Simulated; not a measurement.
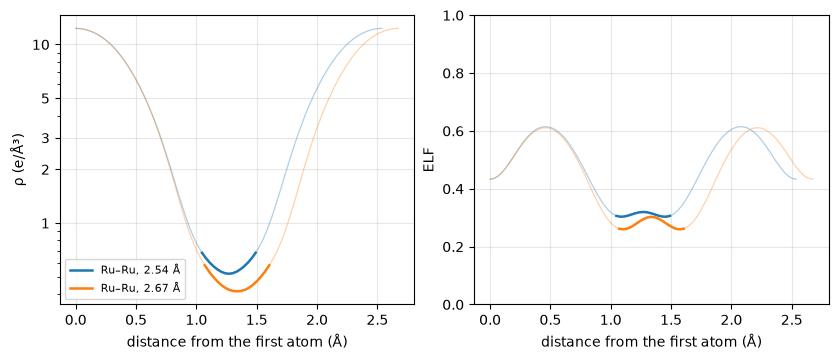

Figure. Ru. Valence electron density and electron localisation function along straight lines between neighbouring atoms. Thin, pale parts lie inside the atomic spheres.

Space group P6₃/mmc; computed pressure about 29 GPa in this cell; computed without spin polarisation; PAW files of the earlier set (soft_1).

Method: DFT PBEsol, scalar-relativistic, plane waves, PAW.

In a PAW calculation such maps are meaningful between the atoms, not at the nuclei.

**Compare the contacts.**

Ru–Ru (2.54 Å): ρ at the midpoint is about 0.52 e/Å³; the ELF is about 0.30 at the midpoint.
Ru–Ru (2.67 Å): the density is about 0.41 e/Å³ at the midpoint; the ELF is about 0.30 at the midpoint.

Cost: the PBEsol single point behind this (2 atoms in its input) took 3.6 s (wall time) on one thread of AMD EPYC 9R45 (Zen 5), with a peak memory of 0.45 GiB. The host was shared, so the time is rough. The program was a development build.
